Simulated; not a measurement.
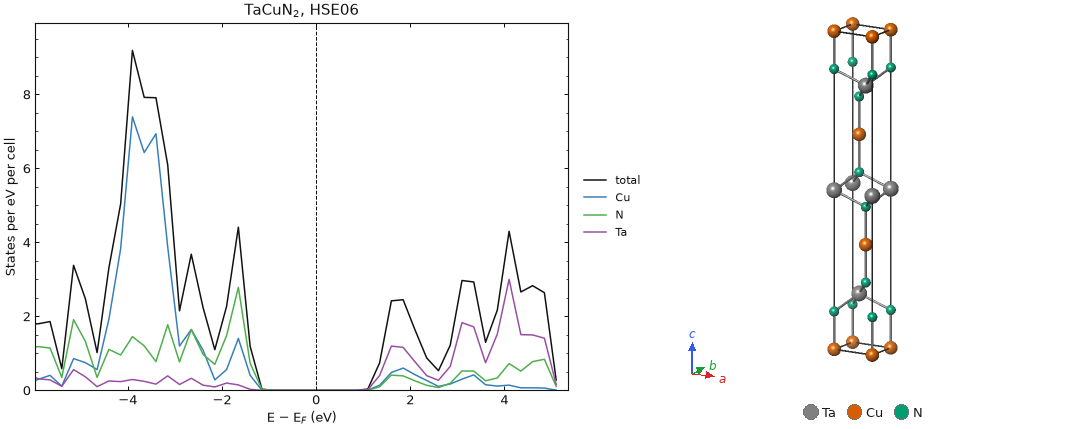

Density of states, beside the structure. Energies are counted from the Fermi level. The partial curves are projected on Löwdin-orthogonalised atomic shells.

Calculation on TaCuN2, space group R-3m, 4 atoms in the cell.

Computed with an electronic-structure code: DFT with HSE06, PAW plane waves, no spin polarisation, 6×6×6 k mesh, 420 eV cutoff, Fermi-Dirac smearing of 0.1 eV.

> Metal or insulator, going by the density of states?

There is a gap; over the k points computed it is 2.07 eV.

> Which states form the band edges?

By projected weight, the top eV of the valence band is N (65 %) and Cu (30 %); the bottom eV of the conduction band is Ta (55 %), Cu (25 %) and N (20 %).

> Where is the tallest peak in the window, and which states make it?

The tallest peak in the window is at −3.9 eV; by projected weight it is Cu (80 %) and N (15 %).

The atoms aren't at rest in this cell (largest force 6.4 eV/Å), so the relaxed material can differ. The cell is at 19 GPa in this functional. Spin-orbit coupling is left out, which matters for Ta.

Run time: the run behind this (4 atoms in its input) needed 1.8 min (wall time) on 2 threads of Intel Xeon 6975P-C (Granite Rapids), with a peak memory of 2.5 GiB. The host was shared, so the time is rough. The program was a development build.
